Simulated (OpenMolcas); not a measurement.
Run report: Ni²⁺, multiconfigurational calculation

- system: Ni²⁺, among 5 point charges of −2.6 e at 1.78 Å, trigonal bipyramid (D3h), axial distortion 1.04, whose field is part of the energies.
- method: state-averaged CASSCF, active space 8 electrons in the shell 3d, basis ANO-RCC-VTZP, DKH2 scalar Hamiltonian, spin-orbit coupling by RASSI with atomic mean-field integrals (OpenMolcas)

Results in brief:

| quantity | value |
| --- | --- |
| outcome | converged |
| energy of the lowest spin-free term | −1525.85862 hartree |
| energy of the lowest spin-orbit level | −1525.86190 hartree |
| largest spread among components of a term | 0.0 cm⁻¹ |
| hardware | 1 thread of Arm Neoverse V1, 24 GiB of memory available, shared host |
| wall time | 6.1 s |

Notes:

Without dynamic correlation the splittings between terms come out too large, often by 20 to 50 %. To bear in mind: point charges lack covalency, field too small at true ligand charges.

Input:
```
&GATEWAY
Coord
1

Ni 0.0 0.0 0.0
Basis=ANO-RCC-VTZP
Group=NoSym
NoMove
AngMom=0.0 0.0 0.0
AMFI
XField
5 Angstrom 0
1.780000 0.000000 0.000000 -2.600000
-0.890000 1.541525 0.000000 -2.600000
-0.890000 -1.541525 0.000000 -2.600000
0.000000 0.000000 1.851200 -2.600000
0.000000 0.000000 -1.851200 -2.600000
&SEWARD
&RASSCF
FileOrb=start.orb
Symmetry=1
Spin=3
nActEl=8 0 0
Inactive=9
Ras2=5
CIRoot=10 10 1
SDav=10
CIMx=300
Iter=120 100
PrWF=0.3
OrbListing=Nothing
MaxOrb=0
SupSym
1
15 10 11 12 13 14 27 28 29 30 31 32 33 34 35 36
>>> COPY $Project.JobIph JOB001
&RASSCF
FileOrb=start.orb
Symmetry=1
Spin=1
nActEl=8 0 0
Inactive=9
Ras2=5
CIRoot=15 15 1
SDav=15
CIMx=300
Iter=120 100
PrWF=0.3
OrbListing=Nothing
MaxOrb=0
SupSym
1
15 10 11 12 13 14 27 28 29 30 31 32 33 34 35 36
>>> COPY $Project.JobIph JOB002
&RASSI
NrOfJobIphs=2 10 15
1 2 3 4 5 6 7 8 9 10
1 2 3 4 5 6 7 8 9 10 11 12 13 14 15
IphNames
JOB001
JOB002
EJob
SpinOrbit
DIPRint=1.0
SOCoupling=1000.0
Subsets=2
Property=9
'ANGMOM' 1 'ANGMOM' 2 'ANGMOM' 3 'MLTPL  1' 1 'MLTPL  1' 2 'MLTPL  1' 3
'AMFI' 1 'AMFI' 2 'AMFI' 3
SOProperty=3
'ANGMOM' 1 'ANGMOM' 2 'ANGMOM' 3
```

The file start.orb holds starting orbitals from an earlier step. A driver script formed the levels outside the program, from RASSI's spin-orbit matrix and the active-space energies, averaged over the components of each term or state.

Run as:
```bash
OMP_NUM_THREADS=1 MOLCAS_MEM=1689 MOLCAS_PROJECT=a pymolcas a.inp > a.log  # once for each step of the input, in one work folder
```

The program's output (extracts):
```
--- SEWARD ---
Basis set label: NI.ANO-RCC...6S5P3D2F1G.

      Electronic valence basis set:
      ------------------
      Associated Effective Charge  28.000000 au
      Associated Actual Charge     28.000000 au
      Nuclear Model: Point charge

      Shell  nPrim  nBasis  Cartesian Spherical Contaminant
         s      21       6        X
         p      15       5        X
         d      10       3                 X
         f       6       2                 X
         g       4       1                 X
                  Relativistic Douglas-Kroll-Hess integrals:
                    - DKH order of Hamiltonian: 2
                    - DKH order of Properties : 0
                  Atomic mean-field integrals
--- RASSCF ---
Wave function specifications:
      -----------------------------

      Number of closed shell electrons          18
      Number of electrons in active shells       8
      Max number of holes in RAS1 space          0
      Max nr of electrons in RAS3 space          0
      Number of inactive orbitals                9
      Number of active orbitals                  5
      Number of secondary orbitals              45
      Spin quantum number                      1.0
      State symmetry                             1
Orbital specifications:
      -----------------------

      Symmetry species                           1
                                                 a
      Frozen orbitals                            0
      Inactive orbitals                          9
      Active orbitals                            5
      RAS1 orbitals                              0
      RAS2 orbitals                              5
      RAS3 orbitals                              0
      Secondary orbitals                        45
      Deleted orbitals                           0
      Number of basis functions                 59
      Number of CSFs                            10
      Number of root(s) required                10
      Iter CI   SX   CI       RASSCF       Energy    max ROT     max BLB   max BLB  Level Ln srch  Step   QN
          iter iter root      energy       change     param      element    value   shift minimum  type update
 Nr of preliminary CI iterations:   1
      Total energies have been shifted. Add                -1000.00 au
        1   1   11    0  -525.71500941    0.00E+00   1.23E-01*  12  29 1  3.77E-01*  0.00   0.00    SX    NO
        2   1   13    0  -525.75915365   -4.41E-02* -8.28E-02    7  21 1  2.69E-01*  0.00   0.00    SX    NO
        3   1   11    0  -525.76139014   -2.24E-03*  7.32E-02    9  23 1 -2.42E-01*  0.00   0.00    SX    NO
        4   1   13    0  -525.76941186   -8.02E-03* -7.27E-02    7  21 1  2.30E-01*  0.00   0.00    SX    NO
        5   1   11    0  -525.76943834   -2.65E-05* -3.13E-02    7  21 1 -2.22E-01*  0.00   0.50    LS   YES
        6   1   11    0  -525.81011790   -4.07E-02* -7.07E-03   10  27 1  2.71E-02*  0.00   1.15    QN   YES
        7   1   10    0  -525.81088442   -7.67E-04*  8.55E-04   11  28 1 -2.87E-03*  0.00   0.90    QN   YES
        8   1    7    0  -525.81089432   -9.90E-06* -3.06E-05   12  29 1  1.08E-04*  0.00   0.99    QN   YES
        9   1    6    0  -525.81089433   -9.24E-09  -1.09E-05   12  29 1  2.69E-05   0.00   1.35    QN   YES
      Convergence after  9 iterations
       10   1    6    0  -525.81089433   -7.92E-10  -1.09E-05    4  22 1  7.58E-07   0.00   1.35    QN   YES
      Natural orbitals and occupation numbers for root  1
      sym 1:   2.000000   1.000000   1.000000   2.000000   2.000000
      Natural orbitals and occupation numbers for root  2
      sym 1:   2.000000   2.000000   1.000000   2.000000   1.000000
      Natural orbitals and occupation numbers for root  3
      sym 1:   1.772280   1.772280   1.227720   1.227720   2.000000
::    RASSCF root number  1 Total energy:  -1525.85862091
::    RASSCF root number  2 Total energy:  -1525.85862090
::    RASSCF root number  3 Total energy:  -1525.83835677
::    RASSCF root number  4 Total energy:  -1525.83835677
::    RASSCF root number  5 Total energy:  -1525.82585926
::    RASSCF root number  6 Total energy:  -1525.82585926
::    RASSCF root number  7 Total energy:  -1525.82209839
::    RASSCF root number  8 Total energy:  -1525.75053182
::    RASSCF root number  9 Total energy:  -1525.75053182
::    RASSCF root number 10 Total energy:  -1525.74010735
--- RASSCF ---
Wave function specifications:
      -----------------------------

      Number of closed shell electrons          18
      Number of electrons in active shells       8
      Max number of holes in RAS1 space          0
      Max nr of electrons in RAS3 space          0
      Number of inactive orbitals                9
      Number of active orbitals                  5
      Number of secondary orbitals              45
      Spin quantum number                      0.0
      State symmetry                             1
Orbital specifications:
      -----------------------

      Symmetry species                           1
                                                 a
      Frozen orbitals                            0
      Inactive orbitals                          9
      Active orbitals                            5
      RAS1 orbitals                              0
      RAS2 orbitals                              5
      RAS3 orbitals                              0
      Secondary orbitals                        45
      Deleted orbitals                           0
      Number of basis functions                 59
      Number of CSFs                            15
      Number of root(s) required                15
      Iter CI   SX   CI       RASSCF       Energy    max ROT     max BLB   max BLB  Level Ln srch  Step   QN
          iter iter root      energy       change     param      element    value   shift minimum  type update
 Nr of preliminary CI iterations:   1
      Total energies have been shifted. Add                -1000.00 au
        1   1    8    0  -525.72469769    0.00E+00  -5.33E-03   13  30 1 -1.07E-02*  0.00   0.00    SX    NO
        2   1   11    0  -525.72478764   -9.00E-05* -3.43E-03    7  21 1 -1.15E-02*  0.00   0.00    SX    NO
        3   1   11    0  -525.72478301    4.63E-06* -3.70E-03    7  21 1  1.04E-02*  0.00   0.00    SX    NO
        4   1   11    0  -525.72477577    7.24E-06* -3.79E-03    7  21 1 -1.11E-02*  0.00   0.00    SX    NO
        5   1   11    0  -525.72476888    6.89E-06*  2.72E-03    7  21 1  1.14E-02*  0.00   0.49    SX   YES
        6   1   11    0  -525.72486009   -9.12E-05* -7.87E-04    7  21 1 -4.66E-03*  0.00   0.71    QN   YES
        7   1    7    0  -525.72487846   -1.84E-05*  6.64E-06   13  30 1  2.61E-05   0.00   1.01    QN   YES
        8   1    2    0  -525.72487847   -7.40E-10   1.02E-07    3  21 1  8.52E-07   0.00   1.00    QN   YES
      Convergence after  8 iterations
        9   1    2    0  -525.72487847   -1.36E-12   1.02E-07    9  23 1  1.96E-07   0.00   1.00    QN   YES
      Natural orbitals and occupation numbers for root  1
      sym 1:   1.679343   1.992093   0.657128   1.992093   1.679343
      Natural orbitals and occupation numbers for root  2
      sym 1:   1.156480   1.843520   1.156480   1.843520   2.000000
      Natural orbitals and occupation numbers for root  3
      sym 1:   2.000000   1.843520   1.156480   1.843520   1.156480
::    RASSCF root number  1 Total energy:  -1525.78070196
::    RASSCF root number  2 Total energy:  -1525.77281710
::    RASSCF root number  3 Total energy:  -1525.77281710
::    RASSCF root number  4 Total energy:  -1525.75944634
::    RASSCF root number  5 Total energy:  -1525.75944633
::    RASSCF root number  6 Total energy:  -1525.72988578
::    RASSCF root number  7 Total energy:  -1525.72988577
::    RASSCF root number  8 Total energy:  -1525.72713162
::    RASSCF root number  9 Total energy:  -1525.71630951
::    RASSCF root number 10 Total energy:  -1525.71630951
::    RASSCF root number 11 Total energy:  -1525.71618652
::    RASSCF root number 12 Total energy:  -1525.71618652
::    RASSCF root number 13 Total energy:  -1525.71219530
::    RASSCF root number 14 Total energy:  -1525.71219530
::    RASSCF root number 15 Total energy:  -1525.55166232
--- RASSI ---
SPIN-FREE ENERGIES:
  (Shifted by EMIN (a.u.) =      -1525.8586209130)

 SF State       Relative EMIN(au)   Rel lowest level(eV)    D:o, cm**(-1)      L_eff

     1             0.0000000000        0.0000000000              0.0000         3.0
     2             0.0000000085        0.0000002304              0.0019         3.0
     3             0.0202641403        0.5514153499           4447.4647         3.0
     4             0.0202641428        0.5514154174           4447.4653         3.0
     5             0.0327616524        0.8914899785           7190.3516         3.0
     6             0.0327616524        0.8914899785           7190.3516         3.0
     7             0.0365225232        0.9938284845           8015.7673         3.0
    11             0.0779189548        2.1202827751          17101.2339         2.5
    12             0.0858038113        2.3348406505          18831.7599         2.2
    13             0.0858038175        2.3348408192          18831.7612         2.2
    14             0.0991745766        2.6986777095          21766.3036         2.2
    15             0.0991745791        2.6986777786          21766.3042         2.2
     8             0.1080890908        2.9412539983          23722.8134         1.1
     9             0.1080890951        2.9412541168          23722.8143         1.1
    10             0.1185135641        3.2249183677          26010.7208         1.0
    16             0.1287351364        3.5030615187          28254.0966         3.8
    17             0.1287351409        3.5030616422          28254.0976         3.8
    18             0.1314892930        3.5780059378          28858.5641         3.7
    19             0.1423114004        3.8724904836          31233.7421         3.8
    20             0.1423114015        3.8724905125          31233.7424         3.8
    21             0.1424343950        3.8758373376          31260.7363         4.0
    22             0.1424343950        3.8758373376          31260.7363         4.0
    23             0.1464256109        3.9844438554          32136.7070         4.0
    24             0.1464256109        3.9844438554          32136.7070         4.0
    25             0.3069585969        8.3527689407          67369.6249         0.1
     Dipole printing threshold changed to   1.00000000E+00

++ Dipole transition strengths (spin-free states):
   -----------------------------------------------
     for osc. strength at least  1.00000000E+00

  ( Max oscillator strength is only    1.7370439450902494E-033 )
--
Eigenvalues of complex Hamiltonian:
   -----------------------------------
  (Shifted by EMIN (a.u.) =      -1525.8586209130)

 SO State       Relative EMIN(au)   Rel lowest level(eV)    D:o, cm**(-1)     J-value

     1            -0.0032791411        0.0000000000              0.0000         2.6
     2            -0.0032791411        0.0000000000              0.0000         2.6
     3            -0.0008479148        0.0661570374            533.5925         3.0
     4            -0.0008479065        0.0661572637            533.5943         3.0
     5             0.0022907002        0.1515631028           1222.4389         2.8
     6             0.0022907003        0.1515631068           1222.4389         2.8
     7             0.0192510983        0.6130790467           4944.8160         2.7
     8             0.0192510983        0.6130790470           4944.8160         2.7
     9             0.0199044120        0.6308566180           5088.2018         3.5
    10             0.0199895176        0.6331724589           5106.8803         3.1
    11             0.0199895197        0.6331725176           5106.8808         3.1
    12             0.0217784103        0.6818507106           5499.4969         3.0
    13             0.0281632736        0.8555916905           6900.8124         1.6
    14             0.0281632736        0.8555916905           6900.8124         1.6
    15             0.0329401541        0.9855772302           7949.2165         1.7
    16             0.0329401541        0.9855772302           7949.2165         1.7
    17             0.0371461523        1.1000282733           8872.3264         1.4
    18             0.0371461523        1.1000282730           8872.3264         1.4
    19             0.0372155933        1.1019178577           8887.5669         2.8
    20             0.0372155934        1.1019178620           8887.5669         2.8
    21             0.0377736457        1.1171032383           9010.0453         2.7
    22             0.0780520717        2.2131350467          17850.1380         2.5
    23             0.0854064432        2.4132576900          19464.2359         1.4
    24             0.0854064490        2.4132578461          19464.2372         1.4
    25             0.0977750104        2.7498235496          22178.8227         2.0
    26             0.0977750131        2.7498236217          22178.8232         2.0
    27             0.1073295279        3.0098152143          24275.7969         1.1
    28             0.1073295283        3.0098152239          24275.7969         1.1
    29             0.1090606676        3.0569219259          24655.7381         1.5
    30             0.1090606717        3.0569220369          24655.7390         1.5
    31             0.1092026092        3.0607843541          24686.8907         1.4
    32             0.1096090063        3.0718429826          24776.0845         1.1
    33             0.1187859332        3.3215598842          26790.1872         1.3
    34             0.1190307988        3.3282230158          26843.9290         1.3
    35             0.1190307987        3.3282230135          26843.9289         1.3
    36             0.1289709300        3.5987077653          29025.5356         3.7
    37             0.1289709344        3.5987078869          29025.5366         3.7
    38             0.1318303018        3.6765152350          29653.0952         3.6
    39             0.1424303412        3.9649570027          31979.5349         3.4
    40             0.1424303422        3.9649570311          31979.5351         3.4
    41             0.1425130424        3.9672074181          31997.6857         1.6
Weights of the five most important spin-orbit-free states for each spin-orbit state.

 SO State  Total energy (au)           Spin-free states, spin, and weights
 -------------------------------------------------------------------------------------------------------
    1        -0.003279       1 1.0  0.4971    2 1.0  0.4971    6 1.0  0.0038    5 1.0  0.0017   23 0.0  0.0002
    2        -0.003279       1 1.0  0.4971    2 1.0  0.4971    5 1.0  0.0038    6 1.0  0.0017   24 0.0  0.0002
    3        -0.000848       1 1.0  0.9663    3 1.0  0.0142    4 1.0  0.0142    5 1.0  0.0022    6 1.0  0.0022
    4        -0.000848       2 1.0  0.9663    3 1.0  0.0142    4 1.0  0.0142    6 1.0  0.0022    5 1.0  0.0022
    5         0.002291       2 1.0  0.4821    1 1.0  0.4821    3 1.0  0.0343   15 0.0  0.0010    7 1.0  0.0005
    6         0.002291       2 1.0  0.4821    1 1.0  0.4821    4 1.0  0.0343   14 0.0  0.0010    7 1.0  0.0005
    7         0.019251       3 1.0  0.4855    4 1.0  0.4854    1 1.0  0.0280   13 0.0  0.0004   20 0.0  0.0004
    8         0.019251       3 1.0  0.4855    4 1.0  0.4855    2 1.0  0.0280   12 0.0  0.0004   19 0.0  0.0004
    9         0.019904       4 1.0  0.4555    3 1.0  0.4555    7 1.0  0.0848   11 0.0  0.0040   18 0.0  0.0001
   10         0.019990       3 1.0  0.9199    7 1.0  0.0446    2 1.0  0.0171    1 1.0  0.0171   16 0.0  0.0007
   11         0.019990       4 1.0  0.9199    7 1.0  0.0446    2 1.0  0.0171    1 1.0  0.0171   17 0.0  0.0007
   12         0.021778       4 1.0  0.5000    3 1.0  0.5000    8 1.0  0.0000    9 1.0  0.0000    5 1.0  0.0000
```

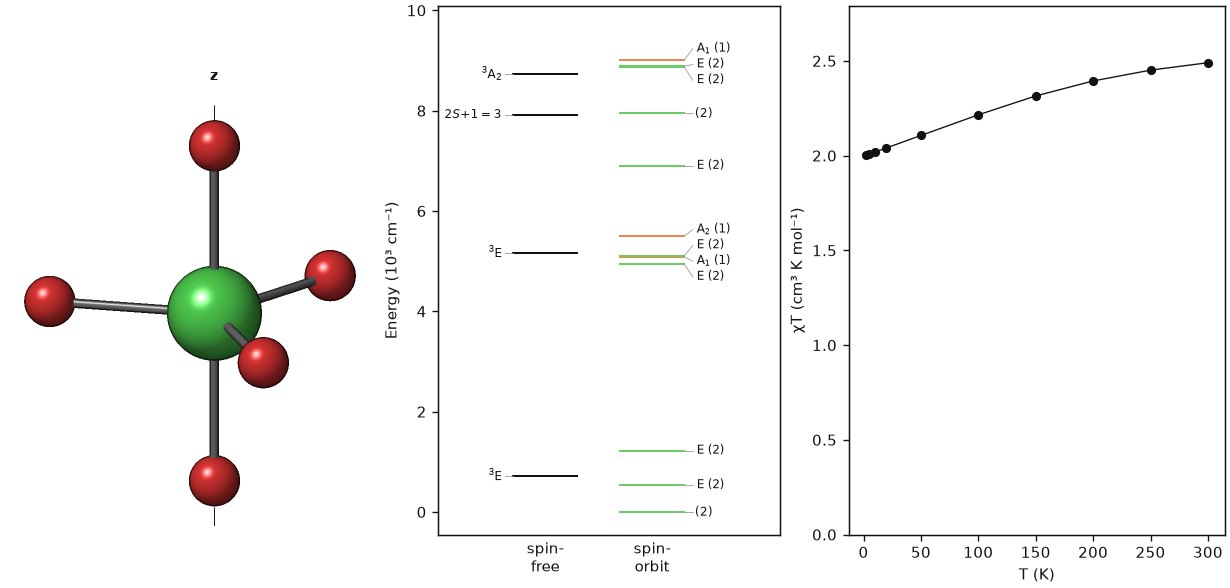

Fig. 1: Ni²⁺ (3d⁸) among 5 point charges of −2.6 e at 1.78 Å, arranged as: trigonal bipyramid (D3h), axial distortion 1.04, with its levels and susceptibility. Labels give the representation in O, Td, D4 or D3 as the site allows (double group for half-integer spin) where it could be assigned and, in brackets, the degeneracy; spin-free states, where drawn, share the zero of the spin-orbit levels. Powder susceptibility by Van Vleck's formula. The ground level is doubly degenerate, 100 % from states of spin multiplicity 3. Its principal g values are 0.00, 0.00 and 7.99, easy-axis. The next level lies at 534 cm⁻¹ (E). The lowest spin-free state is ³E, from the free-ion F term; of the same spin there follow at 4,450 cm⁻¹ (³E) and 8,020 cm⁻¹ (³A₂) above it. χT is 2.00 cm³ K mol⁻¹ at 2 K and 2.49 at 300 K, an effective moment of 4.46 μB.
